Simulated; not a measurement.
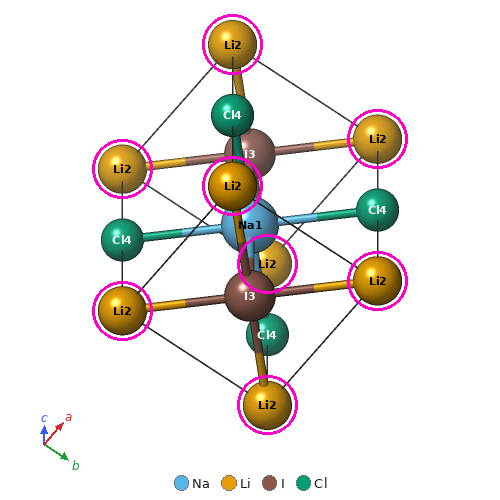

The system is NaLiICl (P4/mmm, No. 123; 4 atoms in the cell); the picture shows the reference structure. Atom Li2 is moved over a plane while all other atoms and the cell stay fixed (its periodic images move with it) (x along [1 0 0], y along [0 1 0], z along [0 0 1] of the conventional cell). The first coordinate is: shift of Li2 along the Cartesian direction [1 1 0]; the second: shift of Li2 along z. Grid: 5 × 5 points; 9 points were computed and 16 follow by symmetry. Points are written as (first, second). All energies are given in meV per cell relative to the lowest grid point. The reference cell is the one listed in the database, not relaxed at this level. These are results of an electronic-structure code, DFT PBEsol, scalar-relativistic, plane waves, PAW, not measurements. Settings: cutoff 420 eV, k-mesh 6×6×4 in the order of the run's cell vectors, gaussian smearing 0.05 eV, no spin polarisation.

Its coordinates:

```
CELL_PARAMETERS angstrom
4.09164 0.00000 0.00000
0.00000 4.09164 0.00000
0.00000 0.00000 6.21534
ATOMIC_POSITIONS crystal
Na 0.50000 0.50000 0.50000
Li 0.00000 0.00000 0.00000
I 0.50000 0.50000 0.00000
Cl 0.00000 0.00000 0.50000
```

Range: shift of Li2 along the Cartesian direction [1 1 0] from −0.2 to 0.2 Å; shift of Li2 along z from −0.2 to 0.2 Å.

Predict the map.

The lowest grid point is at (0.0 Å, −0.2 Å). It lies at the edge of the scanned range, so the true minimum may lie outside. The reference structure, at (0.0 Å, 0.0 Å), is a saddle of this map. The highest grid point, (−0.2 Å, 0.0 Å), lies 38.1 meV above the lowest.

```csv
"second ↓, first →",−0.2,−0.1,0.0,0.1,0.2
0.2,22.8,5.3,0.0,5.3,22.8
0.1,34.2,16.3,10.8,16.3,34.2
0.0,38.1,20.1,14.6,20.1,38.1
−0.1,34.2,16.3,10.8,16.3,34.2
−0.2,22.8,5.3,0.0,5.3,22.8
```

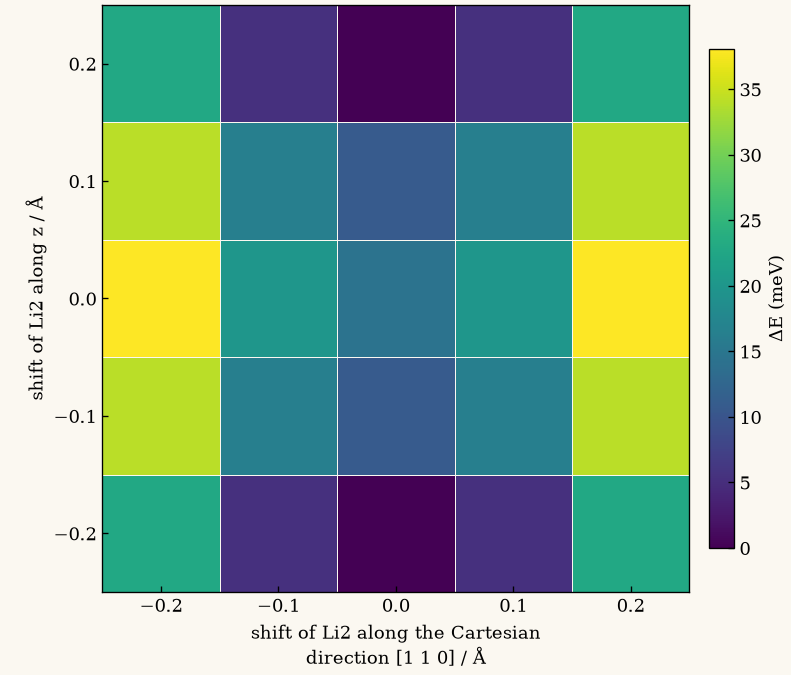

The picture shows one coloured cell a grid point.
